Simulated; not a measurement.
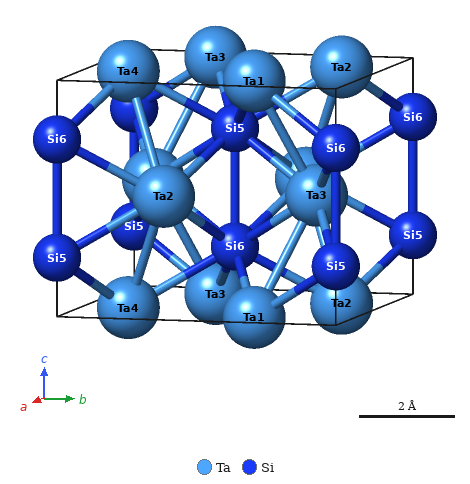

The structure as given in the input (ball-and-stick view of the cell 2 times as large as that of the calculation, set on its symmetry axes, seen slightly off an axis; atoms are numbered from 1 in the order of the input). An atom can appear more than once, as a periodic image. Near neighbours in the periodic cell (some may lie outside the picture): Ta has 4 Si at 2.60 Å and 3 Ta at 2.80 to 2.92 Å; Si has 2 Si at 2.51 Å and 8 Ta at 2.60 Å.

Geometry relaxation, with input and output: Ta$_{2}$Si (part 1 of 2)

The run: geometry relaxation of Ta$_{2}$Si (6 atoms in the cell). Method and program: DFT LDA, scalar-relativistic, plane waves, PAW, no spin polarisation.

The structure derives from a Materials Project entry. It belongs to a series of runs on one base structure; here: relaxed at 8 GPa. Figures and captions count atoms from 1; the log counts them from 0 in places.

### Input file
```yaml
crystal:
  lattice:
    - [-3.0467380325, 3.0467380325, 2.5052582537]
    - [3.0467380325, -3.0467380325, 2.5052582537]
    - [3.0467380325, 3.0467380325, -2.5052582537]
  atoms:
    - { symbol: Ta, position: [0.6624259646, 0.8375740354, 0.5] }
    - { symbol: Ta, position: [0.8375740354, 0.3375740354, 0.1751480709] }
    - { symbol: Ta, position: [0.3375740354, 0.1624259646, 0.5] }
    - { symbol: Ta, position: [0.1624259646, 0.6624259646, 0.8248519291] }
    - { symbol: Si, position: [0.25, 0.25, 0.0] }
    - { symbol: Si, position: [0.75, 0.75, 0.0] }
basis:
  ecutwfc: 420
kpoints:
  mp_grid: { grid: [10, 10, 10] }
hamiltonian:
  xc: lda
scf:
  occupations: { method: fermi_dirac, width: 0.15 }
output:
  forces: true
  stress: true
  eigenvalues: true
relax:
  adjacent_minimum: "off"
  f_tol: 0.001
  max_steps: 60
  cell: { stress_tol: 0.02, p_target: 8.0 }
```

Run on 2 threads of AMD EPYC (Zen 3), 32 GiB of memory available, shared host.

Launched with:
```bash
dft run input.yaml --threads 2 --pin off --max-ram 7168MiB --backend cpu --events-out ev --progress --plain --runs-dir out
```

### Log
```
band count auto-derived: 37 (N_el = 60.0; filled up to band 30; 36 by the electrons, moments and atoms)
Engine: dft, x86_64-unknown-linux-gnu
Pseudopotentials: kind: paw
Pseudopotential: Ta, paw, valence charge 13, recommended cutoff 420 eV (normal), Ta.paw
Pseudopotential: Si, paw, valence charge 4, recommended cutoff 420 eV (normal), Si.paw
Functional definition: SPW92
  exchange = slater_x
  correlation = pw_c
Crystal: 6 atoms, lattice volume = 93.021 Å³
Basis set: ecut = 420 eV, 1849 PW (Γ)
Bands: 37, of which v1, the nominal top of the filled ones, is band 30 counted from 1 (29 counted from 0)
Symmetry: 16 space group operations
Space group: I4/mcm (ITA 140), of the structure as read, at distance tolerance 4.5e-5 Å
k-points: 102 of 1000
Non-local potential: Ta, projectors of the file, l = 0: 3, l = 1: 2, l = 2: 2, l = 3: 1
Non-local potential: Si, projectors of the file, l = 0: 2, l = 1: 2, l = 2: 2
PAW form: soft (Blöchl's): semilocal exchange-correlation on the pseudo side does not see the compensation charge
PAW frozen core: Ta, regenerated for the run's functional, and the local potential with it (the file was generated under x = pbe(κ = 0.804, μ = 0.2195149727645171), c = pbe(β = 0.06672455060314922))
PAW frozen core: Si, regenerated for the run's functional, and the local potential with it (the file was generated under x = pbe(κ = 0.804, μ = 0.2195149727645171), c = pbe(β = 0.06672455060314922))
PAW one-centre angular grid: Ta, 590 points (default); XC on 64 Gauss nodes
PAW one-centre angular grid: Si, 110 points (default); XC on 64 Gauss nodes
Initial density: superposition of atomic densities (neutral atoms: chi_scale 0, normalization atom), corrected by the library's trained network
Initial wavefunctions: pseudopotential atomic-orbital guess
Functional: x = slater, c = lda
SCF iter   1: F=—  HF=-39951.386690 eV  |F-HF|=—  |Δ(HF+E_count)|=         —  Δρ=5.23e-3  dr2=1.86e-2  ethr=1.77e-3  ⟨swp⟩=5.4  Hψ=15779  notcnv=0
preconditioner: auto → Kerker (q_TF=auto, 2.536 Å⁻¹)  [metal: Δε(μ)=0.018 eV  Ē_g=5.743 eV  σ=0.150 eV  W_gap=0.03  n_scr=18 (ndim 8)  ℏωp=20.4 eV  f_vac=0.000  D(μ)=3.54/eV (n_scr^D=18)]
SCF iter   2: F=—  HF=-39951.383657 eV  |F-HF|=—  |Δ(HF+E_count)|=   3.03e-3  Δρ=3.08e-3  dr2=5.73e-3  ethr=3.10e-5  ⟨swp⟩=2.0  Hψ=5108  notcnv=0
SCF iter   3: F=—  HF=-39951.382538 eV  |F-HF|=—  |Δ(HF+E_count)|=   1.12e-3  Δρ=4.22e-4  dr2=1.33e-4  ethr=9.55e-6  ⟨swp⟩=2.1  Hψ=4756  notcnv=0
SCF iter   4: F=—  HF=-39951.382500 eV  |F-HF|=—  |Δ(HF+E_count)|=   3.77e-5  Δρ=6.76e-5  dr2=2.16e-6  ethr=2.22e-7  ⟨swp⟩=2.0  Hψ=5283  notcnv=0
SCF iter   5: F=—  HF=-39951.382500 eV  |F-HF|=—  |Δ(HF+E_count)|=   2.63e-7  Δρ=6.56e-6  dr2=6.19e-8  ethr=3.61e-9  ⟨swp⟩=2.0  Hψ=5440  notcnv=0
SCF iter   6: F=-39951.382500 eV  HF=-39951.382500 eV  |F-HF|=3.84e-9  |Δ(HF+E_count)|=   1.40e-8  Δρ=1.62e-6  dr2=4.77e-9  ethr=1.03e-10  ⟨swp⟩=3.1  Hψ=14308  notcnv=0
SCF 1 converged in 6 iterations: F = -39951.382500 eV  dr2 = 4.77e-9
  greatest PAW one-centre occupation: 1.000 electrons in one spin orbital (limit 2), on the Ta atom at site 3 (counted from 0), in its partial waves of l = 0
relax step   1: F+E_penalty+E_count = -39951.38250008 eV  Δ(F+E_penalty+E_count) = +0.000e0 eV  max|allowed force component| = 7.022e-6 eV/Å  Δτ_max = 0.0000 Å  P = +0.000 GPa  Ω = 93.021 Å³  (6 SCF iters, dr2 threshold 1.00e-7 eV, accepted)
Crystal: 6 atoms, lattice volume = 85.838 Å³
Basis set: ecut = 420 eV, 1661 PW (Γ)
Initial density: handed on by an earlier stage of this run
Initial wavefunctions: those handed on with the density
iter 1 solved again at ethr=2.53e-5 eV; its pass at ethr=3.10e-3 eV (dr2=1.52e-2 eV) is discarded
SCF iter   1: F=—  HF=-39950.877980 eV  |F-HF|=—  |Δ(HF+E_count)|=         —  Δρ=4.86e-3  dr2=1.45e-2  ethr=2.53e-5  ⟨swp⟩=2.0  Hψ=22252  notcnv=0
preconditioner: auto → Kerker (q_TF=auto, 2.570 Å⁻¹)  [metal: Δε(μ)=0.016 eV  Ē_g=6.106 eV  σ=0.150 eV  W_gap=0.03  n_scr=18 (ndim 8)  ℏωp=21.2 eV  f_vac=0.000  D(μ)=3.63/eV (n_scr^D=34)]
SCF iter   2: F=—  HF=-39950.876408 eV  |F-HF|=—  |Δ(HF+E_count)|=   1.57e-3  Δρ=2.78e-3  dr2=4.97e-3  ethr=2.41e-5  ⟨swp⟩=1.0  Hψ=3774  notcnv=0
SCF iter   3: F=—  HF=-39950.875316 eV  |F-HF|=—  |Δ(HF+E_count)|=   1.09e-3  Δρ=2.89e-4  dr2=7.02e-5  ethr=8.29e-6  ⟨swp⟩=2.2  Hψ=5173  notcnv=0
SCF iter   4: F=—  HF=-39950.875301 eV  |F-HF|=—  |Δ(HF+E_count)|=   1.53e-5  Δρ=3.57e-5  dr2=9.18e-7  ethr=1.17e-7  ⟨swp⟩=2.2  Hψ=5793  notcnv=0
SCF iter   5: F=-39950.875301 eV  HF=-39950.875301 eV  |F-HF|=1.80e-8  |Δ(HF+E_count)|=   1.87e-7  Δρ=7.36e-6  dr2=4.05e-8  ethr=1.00e-9  ⟨swp⟩=6.2  Hψ=15277  notcnv=0
SCF 2 converged in 5 iterations: F = -39950.875301 eV  dr2 = 4.05e-8
relax step   2: F+E_penalty+E_count = -39950.87530055 eV  Δ(F+E_penalty+E_count) = +5.072e-1 eV  max|allowed force component| = 4.997e-1 eV/Å  Δτ_max = 0.0373 Å  P = +21.992 GPa  Ω = 85.838 Å³  energy of the carried Pulay correction = +2.425e-3 eV  (5 SCF iters, dr2 threshold 6.00e-7 eV, rejected (line search))
Crystal: 6 atoms, lattice volume = 90.355 Å³
Basis set: ecut = 420 eV, 1737 PW (Γ)
iter 1 solved again at ethr=2.90e-5 eV; its pass at ethr=3.10e-3 eV (dr2=1.74e-2 eV) is discarded
SCF iter   1: F=—  HF=-39951.327916 eV  |F-HF|=—  |Δ(HF+E_count)|=         —  Δρ=4.24e-3  dr2=1.62e-2  ethr=2.90e-5  ⟨swp⟩=2.4  Hψ=21123  notcnv=0
preconditioner: auto → Kerker (q_TF=auto, 2.548 Å⁻¹)  [metal: Δε(μ)=0.029 eV  Ē_g=5.898 eV  σ=0.150 eV  W_gap=0.05  n_scr=18 (ndim 8)  ℏωp=20.7 eV  f_vac=0.000  D(μ)=3.44/eV (n_scr^D=18)]
SCF iter   2: F=—  HF=-39951.325605 eV  |F-HF|=—  |Δ(HF+E_count)|=   2.31e-3  Δρ=2.41e-3  dr2=5.47e-3  ethr=2.70e-5  ⟨swp⟩=1.0  Hψ=3776  notcnv=0
SCF iter   3: F=—  HF=-39951.324172 eV  |F-HF|=—  |Δ(HF+E_count)|=   1.43e-3  Δρ=2.69e-4  dr2=8.31e-5  ethr=9.12e-6  ⟨swp⟩=2.0  Hψ=4813  notcnv=0
SCF iter   4: F=—  HF=-39951.324145 eV  |F-HF|=—  |Δ(HF+E_count)|=   2.74e-5  Δρ=5.26e-5  dr2=2.29e-6  ethr=1.38e-7  ⟨swp⟩=2.0  Hψ=5239  notcnv=0
SCF iter   5: F=—  HF=-39951.324144 eV  |F-HF|=—  |Δ(HF+E_count)|=   6.06e-7  Δρ=8.25e-6  dr2=5.03e-8  ethr=3.82e-9  ⟨swp⟩=2.0  Hψ=5368  notcnv=0
SCF iter   6: F=—  HF=-39951.324144 eV  |F-HF|=—  |Δ(HF+E_count)|=   1.26e-8  Δρ=1.44e-6  dr2=1.35e-9  ethr=8.38e-11  ⟨swp⟩=2.2  Hψ=6016  notcnv=0
SCF iter   7: F=—  HF=-39951.324144 eV  |F-HF|=—  |Δ(HF+E_count)|=  2.62e-10  Δρ=2.32e-7  dr2=3.98e-11  ethr=2.26e-12  ⟨swp⟩=2.5  Hψ=6394  notcnv=0
SCF iter   8: F=-39951.324144 eV  HF=-39951.324144 eV  |F-HF|=7.28e-12  |Δ(HF+E_count)|=  2.91e-11  Δρ=2.23e-8  dr2=2.45e-13  ethr=1.00e-12  ⟨swp⟩=6.4  Hψ=17280  notcnv=0
SCF 3 converged in 8 iterations: F = -39951.324144 eV  dr2 = 2.45e-13
relax step   3: F+E_penalty+E_count = -39951.32414422 eV  Δ(F+E_penalty+E_count) = +5.836e-2 eV  max|allowed force component| = 1.490e-2 eV/Å  Δτ_max = 0.0037 Å  P = +7.265 GPa  Ω = 90.355 Å³  energy of the carried Pulay correction = +8.777e-4 eV  (8 SCF iters, accepted)
Crystal: 6 atoms, lattice volume = 90.099 Å³
iter 1 solved again at ethr=1.09e-7 eV; its pass at ethr=3.10e-3 eV (dr2=6.52e-5 eV) is discarded
SCF iter   1: F=—  HF=-39951.312216 eV  |F-HF|=—  |Δ(HF+E_count)|=         —  Δρ=2.44e-4  dr2=7.22e-5  ethr=1.09e-7  ⟨swp⟩=3.7  Hψ=20946  notcnv=0
preconditioner: auto → Kerker (q_TF=auto, 2.550 Å⁻¹)  [metal: Δε(μ)=0.012 eV  Ē_g=5.902 eV  σ=0.150 eV  W_gap=0.02  n_scr=18 (ndim 8)  ℏωp=20.7 eV  f_vac=0.000  D(μ)=3.45/eV (n_scr^D=18)]
SCF iter   2: F=—  HF=-39951.312201 eV  |F-HF|=—  |Δ(HF+E_count)|=   1.49e-5  Δρ=1.34e-4  dr2=2.29e-5  ethr=1.09e-7  ⟨swp⟩=1.1  Hψ=3781  notcnv=0
SCF iter   3: F=-39951.312194 eV  HF=-39951.312195 eV  |F-HF|=1.08e-7  |Δ(HF+E_count)|=   6.73e-6  Δρ=1.41e-5  dr2=1.79e-7  ethr=1.00e-9  ⟨swp⟩=5.1  Hψ=18267  notcnv=0
SCF 4 converged in 3 iterations: F = -39951.312194 eV  dr2 = 1.79e-7
relax step   4: F+E_penalty+E_count = -39951.31219443 eV  Δ(F+E_penalty+E_count) = +1.195e-2 eV  max|allowed force component| = 6.234e-3 eV/Å  Δτ_max = 0.0003 Å  P = +8.021 GPa  Ω = 90.099 Å³  energy of the carried Pulay correction = +9.626e-4 eV  (3 SCF iters, dr2 threshold 6.00e-7 eV, accepted)
Crystal: 6 atoms, lattice volume = 90.107 Å³
Basis set: ecut = 420 eV, 1721 PW (Γ)
iter 1 solved again at ethr=2.65e-8 eV; its pass at ethr=3.10e-3 eV (dr2=1.59e-5 eV) is discarded
SCF iter   1: F=—  HF=-39951.312615 eV  |F-HF|=—  |Δ(HF+E_count)|=         —  Δρ=1.40e-4  dr2=1.99e-5  ethr=2.65e-8  ⟨swp⟩=3.0  Hψ=19042  notcnv=0
preconditioner: auto → Kerker (q_TF=auto, 2.550 Å⁻¹)  [metal: Δε(μ)=0.009 eV  Ē_g=5.902 eV  σ=0.150 eV  W_gap=0.02  n_scr=18 (ndim 8)  ℏωp=20.7 eV  f_vac=0.000  D(μ)=3.45/eV (n_scr^D=18)]
SCF iter   2: F=—  HF=-39951.312611 eV  |F-HF|=—  |Δ(HF+E_count)|=   4.60e-6  Δρ=7.62e-5  dr2=6.14e-6  ethr=2.65e-8  ⟨swp⟩=1.2  Hψ=3797  notcnv=0
SCF iter   3: F=—  HF=-39951.312608 eV  |F-HF|=—  |Δ(HF+E_count)|=   2.16e-6  Δρ=7.81e-6  dr2=5.73e-8  ethr=1.02e-8  ⟨swp⟩=2.1  Hψ=4874  notcnv=0
SCF iter   4: F=-39951.312608 eV  HF=-39951.312608 eV  |F-HF|=8.73e-10  |Δ(HF+E_count)|=   2.30e-8  Δρ=1.51e-6  dr2=1.69e-9  ethr=5.80e-11  ⟨swp⟩=5.5  Hψ=13671  notcnv=0
SCF 5 converged in 4 iterations: F = -39951.312608 eV  dr2 = 1.69e-9
relax step   5: F+E_penalty+E_count = -39951.31260844 eV  Δ(F+E_penalty+E_count) = -4.140e-4 eV  max|allowed force component| = 6.136e-5 eV/Å  Δτ_max = 0.0004 Å  P = +8.000 GPa  Ω = 90.107 Å³  energy of the carried Pulay correction = +9.597e-4 eV  (4 SCF iters, dr2 threshold 3.48e-8 eV, accepted)
Initial wavefunctions: pseudopotential atomic-orbital guess (no wavefunctions were taken with the density)
iter 1 solved again at ethr=2.34e-7 eV; its pass at ethr=3.10e-3 eV (dr2=1.40e-4 eV) is discarded
SCF iter   1: F=—  HF=-39951.311777 eV  |F-HF|=—  |Δ(HF+E_count)|=         —  Δρ=3.73e-5  dr2=1.31e-7  ethr=2.34e-7  ⟨swp⟩=3.0  Hψ=25099  notcnv=0
preconditioner: auto → Kerker (q_TF=auto, 2.550 Å⁻¹)  [metal: Δε(μ)=0.009 eV  Ē_g=5.902 eV  σ=0.150 eV  W_gap=0.01  n_scr=18 (ndim 8)  ℏωp=20.7 eV  f_vac=0.000  D(μ)=3.45/eV (n_scr^D=18)]
SCF iter   2: F=—  HF=-39951.311776 eV  |F-HF|=—  |Δ(HF+E_count)|=   7.83e-7  Δρ=1.94e-5  dr2=3.33e-8  ethr=2.18e-10  ⟨swp⟩=2.4  Hψ=7039  notcnv=0
SCF iter   3: F=—  HF=-39951.311776 eV  |F-HF|=—  |Δ(HF+E_count)|=   2.92e-8  Δρ=8.35e-7  dr2=6.19e-10  ethr=5.54e-11  ⟨swp⟩=2.0  Hψ=6867  notcnv=0
SCF iter   4: F=—  HF=-39951.311776 eV  |F-HF|=—  |Δ(HF+E_count)|=  1.16e-10  Δρ=2.95e-7  dr2=9.99e-11  ethr=1.03e-12  ⟨swp⟩=2.1  Hψ=5258  notcnv=0
SCF iter   5: F=-39951.311776 eV  HF=-39951.311776 eV  |F-HF|=2.18e-11  |Δ(HF+E_count)|=  3.64e-11  Δρ=3.44e-8  dr2=8.95e-13  ethr=1.00e-12  ⟨swp⟩=5.4  Hψ=19670  notcnv=0
SCF 6 converged in 5 iterations: F = -39951.311776 eV  dr2 = 8.95e-13
relax step   6: F+E_penalty+E_count = -39951.31177635 eV  Δ(F+E_penalty+E_count) = +8.321e-4 eV  max|allowed force component| = 5.434e-5 eV/Å  Δτ_max = 0.0000 Å  P = +7.986 GPa  Ω = 90.107 Å³  stress off target by 1.57e-2 GPa  SCF on the basis re-selected at this cell (its energy is not comparable with the rows above)  (5 SCF iters)
```

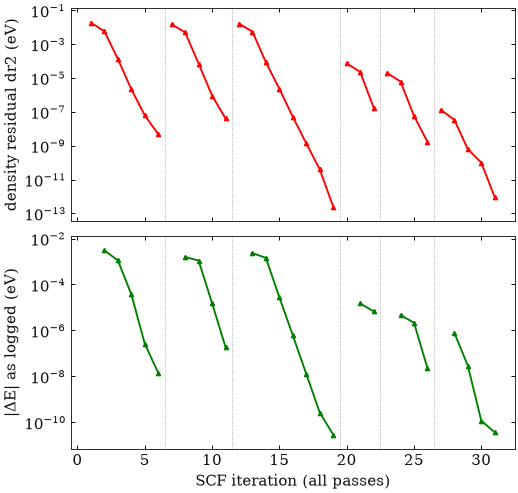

Convergence of the self-consistent field: density residual dr2 and size of the energy change against the SCF iteration. The dotted lines part the SCF passes of the relaxation: geometry steps, rejected trials and re-solves on a re-selected basis. The 6 passes take 3 to 8 iterations each, 31 in all.

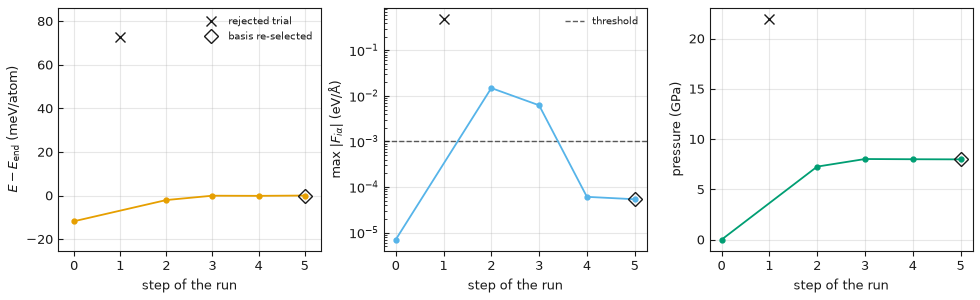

Progress of the relaxation, step by step (the first geometry is step 0 here and step 1 in the log).

Timing: the LDA cell relaxation behind this (6 atoms in its input) needed 63 s (wall time) on 2 threads of AMD EPYC 7R43 (Zen 3). The machine was shared, so the time is rough. The program was a development build.
